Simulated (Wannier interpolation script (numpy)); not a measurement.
# Anomalous Hall conductivity of MnPt₃

MnPt₃, cubic, space group Pm3̄m (No. 221), a = 3.900 Å. The ferromagnetic state has a spin moment of 4.20 μB a primitive cell. PBE with spin–orbit coupling in the unnamed code, Wannier interpolation from 3 × 3 × 3 to 63 × 63 × 63 k-points, with Fermi occupations at 300 K. Moments lie along a cube edge. The conductivity is counted along the magnetisation, which points against the majority spins.

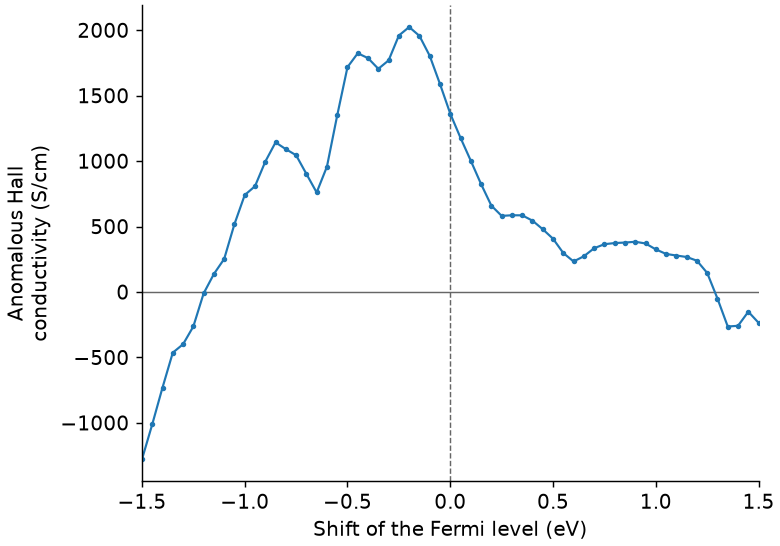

The anomalous Hall conductivity of the neutral crystal, at zero shift, is 1360 S/cm. It is sensitive to the filling: within 0.1 eV to either side it ranges from 1000 to 1800 S/cm. The sign changes at about −1.20 and +1.30 eV. The curve lies farthest from zero at −0.20 eV, with 2020 S/cm. Quantum ESPRESSO, with its own potentials, gives 1320 S/cm for the same cell. Small kinks in the curve can come from the finite mesh. The bands are held fixed while the Fermi level moves. This is the intrinsic part alone; skew scattering and side jump are left out.

Unless a measurement is named, the values are calculated.

Cost of the run (Wannier interpolation script, sums over meshes up to 63×63×63, PBE, spin-orbit, MnPt3, 4 atoms, k-mesh 3×3×3, cutoff 910 eV): 6.1 min of wall time on 8 threads of Arm Neoverse N1, shared host. The earlier runs whose files it reads are not counted.
